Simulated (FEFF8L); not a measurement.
# Fine structure above the Cu K edge of Al₂Cu

Khatyrkite (Al₂Cu), tetragonal, space group I4/mcm (No. 140), a = 6.067 Å and c = 4.877 Å. The EXAFS of the Cu atoms was computed with FEFF from the structure: scattering paths within 5 Å, amplitude factor 1. Left: the oscillations, weighted by k². Right: the size of their Fourier transform over k from 3 to 14.5 1/Å. Ticks at the foot mark the neighbours' distances.

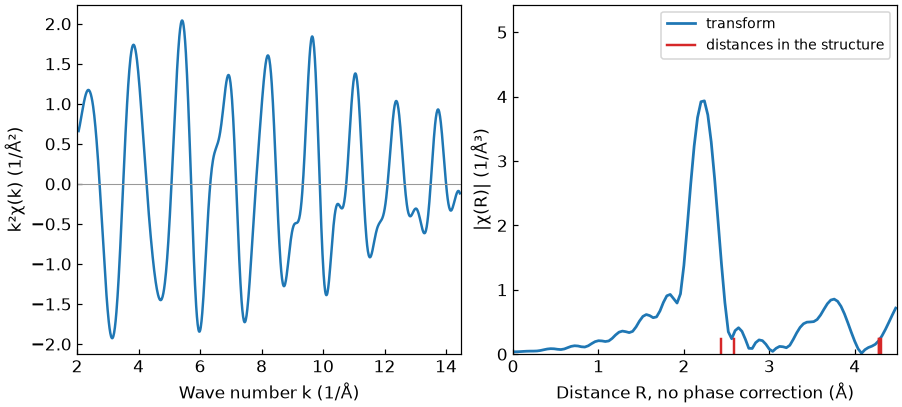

The nearest neighbours are two Cu at 2.44 Å, eight Al at 2.59 Å, 16 Al at 4.28 to 4.31 Å and four Cu at 4.29 Å. The transform's peaks needn't stand at these distances: no phase correction is made, shells interfere, scattering over several neighbours adds peaks of its own, and a heavy neighbour alone can give two peaks. The damping is that of 300 K in a Debye model with an assumed Debye temperature of 590 K. As all pairs share one Debye temperature, stiff bonds come out too soft and soft ones too stiff.

Measured cost: 12 s on 1 thread of Arm Neoverse N1, shared host (FEFF8L, EXAFS paths, Al2Cu, core hole full).
